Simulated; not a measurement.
# Preparing Li9S3N (Pm-3m) as a host crystal

Aim: the runs on the perfect crystal Li9S3N (Pm-3m) that a defect calculation needs first.

Method: plane-wave PAW DFT, PBEsol; relaxation of the defect-free supercell from random displacements, a test of the host's stability.

### 1. Set-up

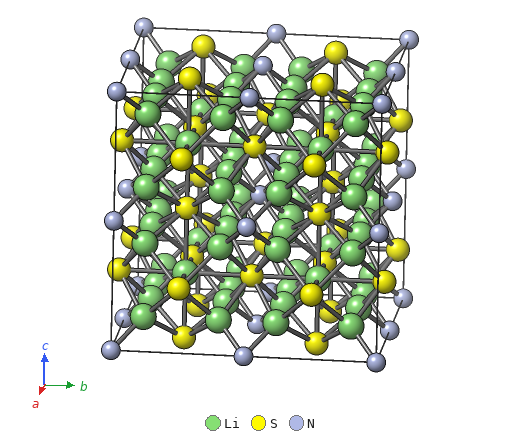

The starting structure, seen slightly off an axis (lithium green, sulfur yellow, nitrogen light blue). Some periodic images of atoms are drawn too.

The cell holds 104 atoms: 72 Li, 24 S and 8 N. Cell: a = 10.909 Å, b = 10.909 Å, c = 10.909 Å, α = 90.0°, β = 90.0°, γ = 90.0°.

### 2. Defect free supercell relaxed from displaced atoms

The input displaces the atoms at random before the relaxation, so that it can leave a symmetric saddle if there is one.

File pristine.rattled/input.yaml:

```yaml
crystal:
  lattice:
    - [10.9094560341, 0.0, 0.0]
    - [0.0, 10.9094560341, 0.0]
    - [0.0, 0.0, 10.9094560341]
  atoms:
    - { symbol: Li, position: [0.391518633, 0.108481367, 0.391518633] }
    - { symbol: Li, position: [0.108481367, 0.108481367, 0.108481367] }
    - { symbol: Li, position: [0.391518633, 0.391518633, 0.391518633] }
    - { symbol: Li, position: [0.108481367, 0.391518633, 0.108481367] }
    - { symbol: Li, position: [0.391518633, 0.108481367, 0.108481367] }
    - { symbol: Li, position: [0.391518633, 0.391518633, 0.108481367] }
    - { symbol: Li, position: [0.25, 0.25, 0.25] }
    - { symbol: Li, position: [0.108481367, 0.391518633, 0.391518633] }
    - { symbol: Li, position: [0.108481367, 0.108481367, 0.391518633] }
    - { symbol: S, position: [0.25, 0.25, 0.0] }
    - { symbol: S, position: [0.0, 0.25, 0.25] }
    - { symbol: S, position: [0.25, 0.0, 0.25] }
    - { symbol: "N", position: [0.0, 0.0, 0.0] }
    - { symbol: Li, position: [0.391518633, 0.108481367, 0.891518633] }
    - { symbol: Li, position: [0.108481367, 0.108481367, 0.608481367] }
    - { symbol: Li, position: [0.391518633, 0.391518633, 0.891518633] }
    - { symbol: Li, position: [0.108481367, 0.391518633, 0.608481367] }
    - { symbol: Li, position: [0.391518633, 0.108481367, 0.608481367] }
    - { symbol: Li, position: [0.391518633, 0.391518633, 0.608481367] }
    - { symbol: Li, position: [0.25, 0.25, 0.75] }
    - { symbol: Li, position: [0.108481367, 0.391518633, 0.891518633] }
    - { symbol: Li, position: [0.108481367, 0.108481367, 0.891518633] }
    - { symbol: S, position: [0.25, 0.25, 0.5] }
    - { symbol: S, position: [0.0, 0.25, 0.75] }
    - { symbol: S, position: [0.25, 0.0, 0.75] }
    - { symbol: "N", position: [0.0, 0.0, 0.5] }
    - { symbol: Li, position: [0.391518633, 0.608481367, 0.391518633] }
    - { symbol: Li, position: [0.108481367, 0.608481367, 0.108481367] }
    - { symbol: Li, position: [0.391518633, 0.891518633, 0.391518633] }
    - { symbol: Li, position: [0.108481367, 0.891518633, 0.108481367] }
    - { symbol: Li, position: [0.391518633, 0.608481367, 0.108481367] }
    - { symbol: Li, position: [0.391518633, 0.891518633, 0.108481367] }
    - { symbol: Li, position: [0.25, 0.75, 0.25] }
    - { symbol: Li, position: [0.108481367, 0.891518633, 0.391518633] }
    - { symbol: Li, position: [0.108481367, 0.608481367, 0.391518633] }
    - { symbol: S, position: [0.25, 0.75, 0.0] }
    - { symbol: S, position: [0.0, 0.75, 0.25] }
    - { symbol: S, position: [0.25, 0.5, 0.25] }
    - { symbol: "N", position: [0.0, 0.5, 0.0] }
    - { symbol: Li, position: [0.391518633, 0.608481367, 0.891518633] }
    - { symbol: Li, position: [0.108481367, 0.608481367, 0.608481367] }
    - { symbol: Li, position: [0.391518633, 0.891518633, 0.891518633] }
    - { symbol: Li, position: [0.108481367, 0.891518633, 0.608481367] }
    - { symbol: Li, position: [0.391518633, 0.608481367, 0.608481367] }
    - { symbol: Li, position: [0.391518633, 0.891518633, 0.608481367] }
    - { symbol: Li, position: [0.25, 0.75, 0.75] }
    - { symbol: Li, position: [0.108481367, 0.891518633, 0.891518633] }
    - { symbol: Li, position: [0.108481367, 0.608481367, 0.891518633] }
    - { symbol: S, position: [0.25, 0.75, 0.5] }
    - { symbol: S, position: [0.0, 0.75, 0.75] }
    - { symbol: S, position: [0.25, 0.5, 0.75] }
    - { symbol: "N", position: [0.0, 0.5, 0.5] }
    - { symbol: Li, position: [0.891518633, 0.108481367, 0.391518633] }
    - { symbol: Li, position: [0.608481367, 0.108481367, 0.108481367] }
    - { symbol: Li, position: [0.891518633, 0.391518633, 0.391518633] }
    - { symbol: Li, position: [0.608481367, 0.391518633, 0.108481367] }
    - { symbol: Li, position: [0.891518633, 0.108481367, 0.108481367] }
    - { symbol: Li, position: [0.891518633, 0.391518633, 0.108481367] }
    - { symbol: Li, position: [0.75, 0.25, 0.25] }
    - { symbol: Li, position: [0.608481367, 0.391518633, 0.391518633] }
    - { symbol: Li, position: [0.608481367, 0.108481367, 0.391518633] }
    - { symbol: S, position: [0.75, 0.25, 0.0] }
    - { symbol: S, position: [0.5, 0.25, 0.25] }
    - { symbol: S, position: [0.75, 0.0, 0.25] }
    - { symbol: "N", position: [0.5, 0.0, 0.0] }
    - { symbol: Li, position: [0.891518633, 0.108481367, 0.891518633] }
    - { symbol: Li, position: [0.608481367, 0.108481367, 0.608481367] }
    - { symbol: Li, position: [0.891518633, 0.391518633, 0.891518633] }
    - { symbol: Li, position: [0.608481367, 0.391518633, 0.608481367] }
    - { symbol: Li, position: [0.891518633, 0.108481367, 0.608481367] }
    - { symbol: Li, position: [0.891518633, 0.391518633, 0.608481367] }
    - { symbol: Li, position: [0.75, 0.25, 0.75] }
    - { symbol: Li, position: [0.608481367, 0.391518633, 0.891518633] }
    - { symbol: Li, position: [0.608481367, 0.108481367, 0.891518633] }
    - { symbol: S, position: [0.75, 0.25, 0.5] }
    - { symbol: S, position: [0.5, 0.25, 0.75] }
    - { symbol: S, position: [0.75, 0.0, 0.75] }
    - { symbol: "N", position: [0.5, 0.0, 0.5] }
    - { symbol: Li, position: [0.891518633, 0.608481367, 0.391518633] }
    - { symbol: Li, position: [0.608481367, 0.608481367, 0.108481367] }
    - { symbol: Li, position: [0.891518633, 0.891518633, 0.391518633] }
    - { symbol: Li, position: [0.608481367, 0.891518633, 0.108481367] }
    - { symbol: Li, position: [0.891518633, 0.608481367, 0.108481367] }
    - { symbol: Li, position: [0.891518633, 0.891518633, 0.108481367] }
    - { symbol: Li, position: [0.75, 0.75, 0.25] }
    - { symbol: Li, position: [0.608481367, 0.891518633, 0.391518633] }
    - { symbol: Li, position: [0.608481367, 0.608481367, 0.391518633] }
    - { symbol: S, position: [0.75, 0.75, 0.0] }
    - { symbol: S, position: [0.5, 0.75, 0.25] }
    - { symbol: S, position: [0.75, 0.5, 0.25] }
    - { symbol: "N", position: [0.5, 0.5, 0.0] }
    - { symbol: Li, position: [0.891518633, 0.608481367, 0.891518633] }
    - { symbol: Li, position: [0.608481367, 0.608481367, 0.608481367] }
    - { symbol: Li, position: [0.891518633, 0.891518633, 0.891518633] }
    - { symbol: Li, position: [0.608481367, 0.891518633, 0.608481367] }
    - { symbol: Li, position: [0.891518633, 0.608481367, 0.608481367] }
    - { symbol: Li, position: [0.891518633, 0.891518633, 0.608481367] }
    - { symbol: Li, position: [0.75, 0.75, 0.75] }
    - { symbol: Li, position: [0.608481367, 0.891518633, 0.891518633] }
    - { symbol: Li, position: [0.608481367, 0.608481367, 0.891518633] }
    - { symbol: S, position: [0.75, 0.75, 0.5] }
    - { symbol: S, position: [0.5, 0.75, 0.75] }
    - { symbol: S, position: [0.75, 0.5, 0.75] }
    - { symbol: "N", position: [0.5, 0.5, 0.5] }
basis:
  ecutwfc: 420
  xc_grid: 2
hamiltonian:
  xc: pbesol
kpoints:
  mp_grid: { grid: [1, 1, 1], shift: [0.25, 0.25, 0.25] }
scf:
  occupations: { method: fermi_dirac, width: 0.01 }
  max_iter: 80
output:
  forces: true
relax:
  f_tol: 0.01
  max_steps: 120
  random_displacement: { amplitude: 0.08, seed: 750 }
checkpoint:
  write: "../pristine.rattled.run"
  compress: false
  write_wavefunctions: false
  write_every: 100000
```

On the command line:

```bash
$ dft run input.yaml --threads 4 --pin off --max-ram 7536MiB --backend cpu --events-out ev --progress --plain --runs-dir out
```

Numbers of over 12 decimals in the logs are rounded to 6 here.

The program printed:

```text
[... repeated set-up lines and file paths are left out, and long positions are rounded to six places ...]
Engine: dft, aarch64-unknown-linux-gnu
Pseudopotentials: kind: paw
Pseudopotential: Li, paw, valence charge 3, recommended cutoff 420 eV (normal), Li.paw
Pseudopotential: S, paw, valence charge 6, recommended cutoff 420 eV (normal), S.paw
Pseudopotential: N, paw, valence charge 5, recommended cutoff 420 eV (normal), N.paw
Functional definition: PBEsol
  exchange = pbesol_x
  correlation = pbesol_c
Crystal: 104 atoms, lattice volume = 1298.402 Å³
Basis set: ecut = 420 eV, 25413 PW (Γ), exchange–correlation on 150×150×150 points (8 copies of the dense FFT grid, shifted against one another)
Bands: 304, of which v1, the nominal top of the filled ones, is band 200 counted from 1 (199 counted from 0)
Symmetry: 1 space group operations
k-points: 1
Non-local potential: Li, projectors of the file, l = 0: 3, l = 1: 2, l = 2: 1
Non-local potential: S, projectors of the file, l = 0: 2, l = 1: 2, l = 2: 2
Non-local potential: N, projectors of the file, l = 0: 2, l = 1: 2, l = 2: 1
PAW form: soft (Blöchl's): semilocal exchange-correlation on the pseudo side does not see the compensation charge
PAW frozen core: S, regenerated for the run's functional, and the local potential with it (the file was generated under x = pbe(κ = 0.804, μ = 0.219515), c = pbe(β = 0.066725))
PAW frozen core: N, regenerated for the run's functional, and the local potential with it (the file was generated under x = pbe(κ = 0.804, μ = 0.219515), c = pbe(β = 0.066725))
PAW one-centre angular grid: Li, 110 points (default); XC on 64 Gauss nodes
PAW one-centre angular grid: S, 110 points (default); XC on 64 Gauss nodes
PAW one-centre angular grid: N, 110 points (default); XC on 64 Gauss nodes
Initial density: superposition of atomic densities (neutral atoms: chi_scale 0, normalization atom), corrected by the library's trained network
Initial wavefunctions: pseudopotential atomic-orbital guess
Functional: x = pbesol(κ = 0.804, μ = 0.123457), c = pbesol(β = 0.046)
SCF iter   1: F=—  HF=-38990.820786 eV  |F-HF|=—  |Δ(HF+E_count)|=         —  Δρ=5.72e-3  dr2=5.75e-1  ethr=1.77e-3  ⟨swp⟩=6.0  Hψ=1305  notcnv=0  defer=80
preconditioner: auto → Resta (q_TF=auto, 2.242 Å⁻¹)  ε∞=3.5  [insulator: Δε(μ)=2.825 eV  Ē_g=10.332 eV  σ=0.010 eV  W_gap=1.00  n_scr=250 (ndim 8)  ℏωp=16.5 eV  f_vac=0.000  D(μ)=0.00/eV (n_scr^D=0)  ε∞_Penn≈3.5]
SCF iter   2: F=—  HF=-38990.631864 eV  |F-HF|=—  |Δ(HF+E_count)|=   1.89e-1  Δρ=2.24e-3  dr2=1.01e-1  ethr=1.44e-4  ⟨swp⟩=2.0  Hψ=380  notcnv=0  defer=98
SCF iter   3: F=—  HF=-38990.602348 eV  |F-HF|=—  |Δ(HF+E_count)|=   2.95e-2  Δρ=4.27e-4  dr2=3.47e-3  ethr=2.51e-5  ⟨swp⟩=2.0  Hψ=340  notcnv=0  defer=98
SCF iter   4: F=—  HF=-38990.601720 eV  |F-HF|=—  |Δ(HF+E_count)|=   6.27e-4  Δρ=8.17e-5  dr2=2.05e-4  ethr=8.67e-7  ⟨swp⟩=2.0  Hψ=305  notcnv=0  defer=98
SCF iter   5: F=—  HF=-38990.600765 eV  |F-HF|=—  |Δ(HF+E_count)|=   9.55e-4  Δρ=1.75e-5  dr2=5.11e-6  ethr=5.13e-8  ⟨swp⟩=2.0  Hψ=480  notcnv=0  defer=98
SCF iter   6: F=-38990.600765 eV  HF=-38990.600765 eV  |F-HF|=1.48e-7  |Δ(HF+E_count)|=   1.08e-7  Δρ=4.07e-6  dr2=2.75e-7  ethr=6.25e-10  ⟨swp⟩=3.0  Hψ=708  notcnv=0
SCF 1 converged in 6 iterations: F = -38990.600765 eV  dr2 = 2.75e-7
  greatest PAW one-centre occupation: 1.000 electrons in one spin orbital (limit 2), on the Li atom at site 31 (counted from 0), in its partial waves of l = 0
relax step   1: F+E_penalty+E_count = -38990.60076496 eV  Δ(F+E_penalty+E_count) = +0.000e0 eV  max|allowed force component| = 9.050e-1 eV/Å  Δτ_max = 0.0000 Å  (6 SCF iters, dr2 threshold 2.50e-6 eV, accepted)
[...]
relax step   2: F+E_penalty+E_count = -38991.70068846 eV  Δ(F+E_penalty+E_count) = -1.100e0 eV  max|allowed force component| = 3.531e-1 eV/Å  Δτ_max = 0.1233 Å  (6 SCF iters, dr2 threshold 5.12e-5 eV, accepted)
relax step   3: F+E_penalty+E_count = -38992.03075496 eV  Δ(F+E_penalty+E_count) = -3.301e-1 eV  max|allowed force component| = 1.166e-2 eV/Å  Δτ_max = 0.1003 Å  (6 SCF iters, dr2 threshold 7.79e-6 eV, accepted)
relax step   4: F+E_penalty+E_count = -38992.03075504 eV  Δ(F+E_penalty+E_count) = -7.215e-8 eV  max|allowed force component| = 1.165e-2 eV/Å  Δτ_max = 0.0000 Å  (6 SCF iters, accepted)
[...]
relax step   5: F+E_penalty+E_count = -38992.03070510 eV  Δ(F+E_penalty+E_count) = +4.993e-5 eV  max|allowed force component| = 9.586e-3 eV/Å  Δτ_max = 0.0110 Å  (6 SCF iters, accepted)
SCF converged after 6 iterations
Free energy (F): -38992.030705 eV
Harris-Foulkes:  -38992.030705 eV  (|F-HF|=7.28e-11)
Internal energy: -38992.030705 eV  (E = F + TS)
E sigma→0 (E₀):  -38992.030705 eV
Fermi energy:    5.115831 eV
--- Per-component energies (eV) ---
  E_band       = -5945.545821
  E_kinetic    = 5254.122722
  E_local      = -12716.046852  (includes V_loc(G=0)·N_el)
  E_nonlocal   = -1335.182866
  E_hartree    = 3866.083928
  E_xc         = -3600.999287
  E_vxc        = -3768.346717  (∫ρ·V_xc dr)
  E_paw        = -16410.771935  (= ΣΔE_a)
  E_vpaw       = -1112.261915  (= ΣTr[D̂ρ^β])
  E_aug_tail   = 0.002064  (compensation charges beyond the density's cutoff)
  E_ewald      = -14050.950052
  E_core_change = 1.711574  (= ΣΔE_core)
  E_smearing   = -0.000000  (= −TS)
  E_closure    = 0.000000  (closes the sum)
  Σ components = -38992.030705   (vs F -38992.030705, Δ=0.00e0)
--- Forces (eV/Å), atoms counted from 1 ---
  atom   1  Li    -0.00674698    -0.00801303    -0.00747245
  atom   2  Li    -0.00518485    -0.00430874    -0.00510753
  atom   3  Li     0.00430289     0.00457015     0.00540983
  atom   4  Li     0.00547158     0.00769471     0.00705858
  atom   5  Li     0.00747772     0.00580931     0.00690700
  atom   6  Li    -0.00624656    -0.00637594    -0.00900479
  atom   7  Li     0.00013602     0.00000337    -0.00043583
  atom   8  Li    -0.00837588    -0.00567793    -0.00826342
  atom   9  Li     0.00614211     0.00685681     0.00829556
  atom  10  S     -0.00009369     0.00032553    -0.00011756
  atom  11  S     -0.00011324    -0.00003279    -0.00017361
  atom  12  S     -0.00028350    -0.00003332     0.00003841
  atom  13  N      0.00044890    -0.00005819    -0.00056682
  atom  14  Li    -0.00530622    -0.00756685    -0.00726400
  atom  15  Li    -0.00509596    -0.00432623    -0.00601275
  atom  16  Li     0.00448152     0.00556263     0.00600242
  atom  17  Li     0.00675910     0.00702555     0.00668242
  atom  18  Li     0.00864665     0.00632333     0.00740899
  atom  19  Li    -0.00657956    -0.00603736    -0.00958644
  atom  20  Li     0.00000759    -0.00002145    -0.00024707
  atom  21  Li    -0.00752482    -0.00561336    -0.00721650
  atom  22  Li     0.00614852     0.00638255     0.00868893
  atom  23  S      0.00004270     0.00005880    -0.00031659
  atom  24  S      0.00056119     0.00018375     0.00024382
[...]
atom  97  Li    -0.00744068    -0.00597432    -0.00877883
  atom  98  Li     0.00048222    -0.00021594    -0.00007030
  atom  99  Li    -0.00762434    -0.00673108    -0.00691799
  atom 100  Li     0.00640425     0.00736418     0.00908826
  atom 101  S     -0.00012045     0.00007763    -0.00007774
  atom 102  S     -0.00007035    -0.00017015    -0.00018296
  atom 103  S     -0.00016328    -0.00007793    -0.00022465
  atom 104  N      0.00017325    -0.00002124     0.00023667
  max |Σ_I F_I| component: 5.25e-6 eV/Å
--- Relaxed structure (5 steps of the walk, 5 accepted, 0 SCFs on fresh bases) ---
  F+E_penalty+E_count = -38992.03070510 eV   max|allowed force component| = 9.586e-3 eV/Å
  atoms:
    - { symbol: Li, position: [0.391512, 0.109097, 0.391903] }
    - { symbol: Li, position: [0.108320, 0.108640, 0.108637] }
    - { symbol: Li, position: [0.391260, 0.391623, 0.391640] }
    - { symbol: Li, position: [0.108057, 0.391233, 0.108396] }
    - { symbol: Li, position: [0.390861, 0.108473, 0.108403] }
    - { symbol: Li, position: [0.391492, 0.391859, 0.109079] }
    - { symbol: Li, position: [0.249709, 0.250153, 0.250190] }
    - { symbol: Li, position: [0.108690, 0.391836, 0.391979] }
    - { symbol: Li, position: [0.108073, 0.108364, 0.391257] }
    - { symbol: S, position: [0.249753, 0.250132, 0.000115] }
    - { symbol: S, position: [-0.000195, 0.250132, 0.250142] }
    - { symbol: S, position: [0.249765, 0.000157, 0.250143] }
    - { symbol: N, position: [-0.000235, 0.000139, 0.000139] }
    - { symbol: Li, position: [0.391425, 0.109023, 0.891888] }
    - { symbol: Li, position: [0.108237, 0.108649, 0.608714] }
    - { symbol: Li, position: [0.391250, 0.391601, 0.891604] }
    - { symbol: Li, position: [0.107992, 0.391285, 0.608471] }
    - { symbol: Li, position: [0.390800, 0.108391, 0.608394] }
    - { symbol: Li, position: [0.391502, 0.391891, 0.609112] }
    - { symbol: Li, position: [0.249757, 0.250161, 0.750136] }
    - { symbol: Li, position: [0.108651, 0.391849, 0.891888] }
    - { symbol: Li, position: [0.108000, 0.108403, 0.891182] }
    - { symbol: S, position: [0.249753, 0.250142, 0.500194] }
    - { symbol: S, position: [-0.000285, 0.250139, 0.750127] }
    - { symbol: S, position: [0.249770, 0.000105, 0.750136] }
    - { symbol: N, position: [-0.000241, 0.000128, 0.500132] }
    - { symbol: Li, position: [0.391475, 0.609048, 0.391858] }
    - { symbol: Li, position: [0.108257, 0.608649, 0.108658] }
    - { symbol: Li, position: [0.391228, 0.891671, 0.391580] }
    - { symbol: Li, position: [0.108015, 0.891219, 0.108429] }
    - { symbol: Li, position: [0.390845, 0.608396, 0.108407] }
    - { symbol: Li, position: [0.391454, 0.891935, 0.109066] }
[...]
- { symbol: S, position: [0.249772, 0.750141, 0.000173] }
    - { symbol: S, position: [-0.000283, 0.750128, 0.250125] }
    - { symbol: S, position: [0.249758, 0.500113, 0.250146] }
    - { symbol: N, position: [-0.000247, 0.500140, 0.000134] }
[...]
- { symbol: S, position: [0.249777, 0.750148, 0.500086] }
    - { symbol: S, position: [-0.000192, 0.750159, 0.750145] }
    - { symbol: S, position: [0.249757, 0.500152, 0.750144] }
    - { symbol: N, position: [-0.000246, 0.500158, 0.500136] }
[...]
- { symbol: S, position: [0.749762, 0.250130, 0.000160] }
    - { symbol: S, position: [0.499765, 0.250134, 0.250146] }
    - { symbol: S, position: [0.749766, 0.000119, 0.250125] }
    - { symbol: N, position: [0.499754, 0.000159, 0.000141] }
[...]
- { symbol: S, position: [0.749765, 0.250132, 0.500071] }
    - { symbol: S, position: [0.499752, 0.250142, 0.750129] }
    - { symbol: S, position: [0.749760, 0.000189, 0.750132] }
    - { symbol: N, position: [0.499765, 0.000147, 0.500121] }
[...]
- { symbol: S, position: [0.749747, 0.750142, 0.000102] }
    - { symbol: S, position: [0.499752, 0.750140, 0.250122] }
    - { symbol: S, position: [0.749757, 0.500163, 0.250127] }
    - { symbol: N, position: [0.499749, 0.500120, 0.000140] }
[...]
- { symbol: Li, position: [0.608273, 0.608657, 0.608651] }
    - { symbol: Li, position: [0.891279, 0.891658, 0.891556] }
    - { symbol: Li, position: [0.608081, 0.891290, 0.608388] }
    - { symbol: Li, position: [0.890861, 0.608427, 0.608451] }
    - { symbol: Li, position: [0.891562, 0.891856, 0.609115] }
    - { symbol: Li, position: [0.749680, 0.750160, 0.750152] }
    - { symbol: Li, position: [0.608697, 0.891935, 0.891870] }
    - { symbol: Li, position: [0.608006, 0.608367, 0.891191] }
    - { symbol: S, position: [0.749759, 0.750145, 0.500177] }
    - { symbol: S, position: [0.499775, 0.750153, 0.750138] }
    - { symbol: S, position: [0.749753, 0.500133, 0.750133] }
    - { symbol: N, position: [0.499761, 0.500142, 0.500130] }
```

The job ended after 4.2 min (4 threads of Arm Neoverse N1, shared host; peak memory 2.2 GiB; 9.6 min of CPU time).

Step by step:

```csv
step,energy less that of the first step (eV),largest force component (eV/Å)
1,0.0000,0.9050
2,-1.0999,0.3531
3,-1.4300,0.0117
4,-1.4300,0.0117
5,-1.4299,0.0096
```

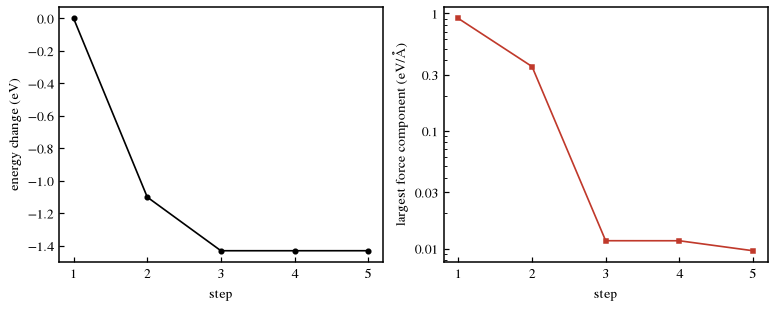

Energy and largest force along the relaxation.

The relaxation ends 14 meV an atom lower than the displaced start, with a largest force component of 0.0096 eV/Å.

### 3. Outcome

- symmetric supercell less the displaced and relaxed one: -0.001 eV

What this shows: The energy fell by 1.430 eV from the randomly displaced start; against the sites as typed, Li35 ends farthest off, by 0.01 Å, once the mean shift is taken out. The displaced cell ends within 0.01 eV of the symmetric one, so no lower structure shows in this supercell. All at zero temperature.

[Logs are printed without paths, hosts, clocks, repeated set-up lines and the standing remarks that a program may print on its own settings, such as how far it seeks lower states.]

[Hosts, paths, dates, database ids (printed as entryN), source tags and the programs' standing remarks are cut or masked in the printed files.]

[Runs of the host that timed out are not shown.]

[For some hosts the program warned that the k-mesh of the response run may be too coarse for force constants and the static dielectric constant; such warnings are not always shown.]
